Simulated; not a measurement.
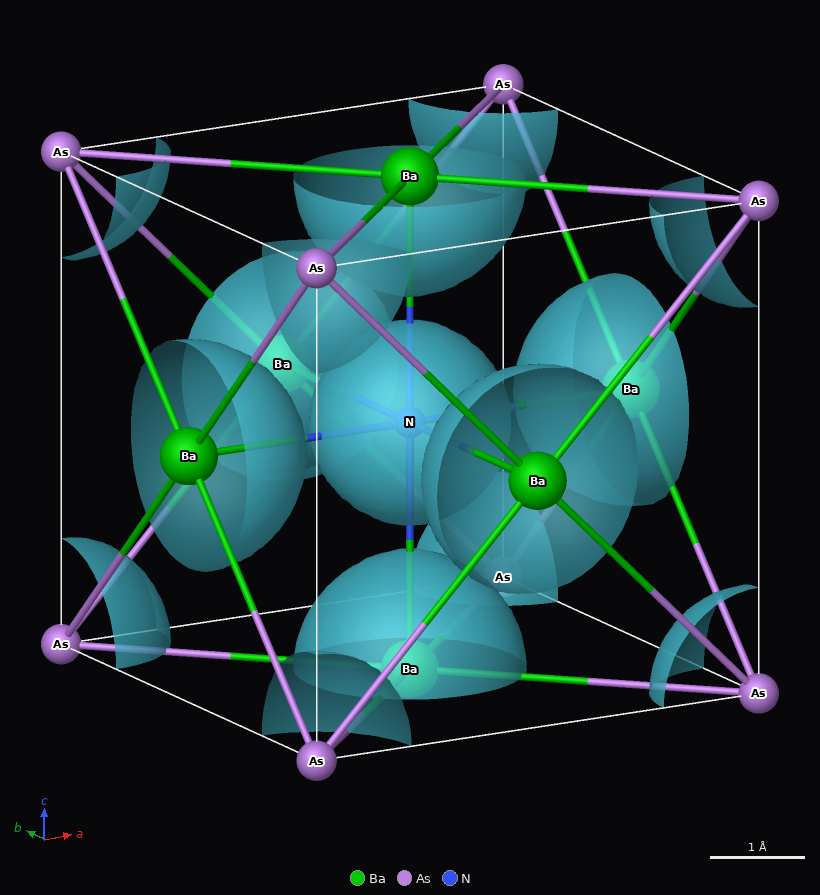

*Ba₃AsN. Isosurface of the valence electron density at 0.3 e/Å³ (cyan), seen at an oblique angle. Sticks mark near contacts.*

Space group Pm-3m; a structure from a database of computed crystals, not necessarily the ambient phase.

Theory: DFT r2SCAN, plane waves, PAW.

```yaml
crystal:
  lattice:
    - [5.48759, 0.00000, 0.00000]
    - [0.00000, 5.48759, 0.00000]
    - [0.00000, 0.00000, 5.48759]
  atoms:
    - { symbol: Ba, position: [0.00000, 0.50000, 0.50000] }
    - { symbol: Ba, position: [0.50000, 0.00000, 0.50000] }
    - { symbol: Ba, position: [0.50000, 0.50000, 0.00000] }
    - { symbol: As, position: [0.00000, 0.00000, 0.00000] }
    - { symbol: N, position: [0.50000, 0.50000, 0.50000] }
```

> Which contacts does the surface bridge?

At this value the density breaks into separate islands; it holds about 75 % of the electrons treated as valence. It bridges none of the near contacts. It is pinched off along the shortest Ba–N (2.74 Å) and Ba–As (3.88 Å) contacts. On the grid the lowest density along these lines, outside the cores, is 0.25 e/Å³ (Ba–N, 2.74 Å) and 0.07 e/Å³ (Ba–As, 3.88 Å).

Time and hardware: the run behind this (5 atoms in its input) took 6.2 s of wall time on one thread of Intel Xeon Platinum 8488C (Sapphire Rapids). The host was shared, and the program was a development build.
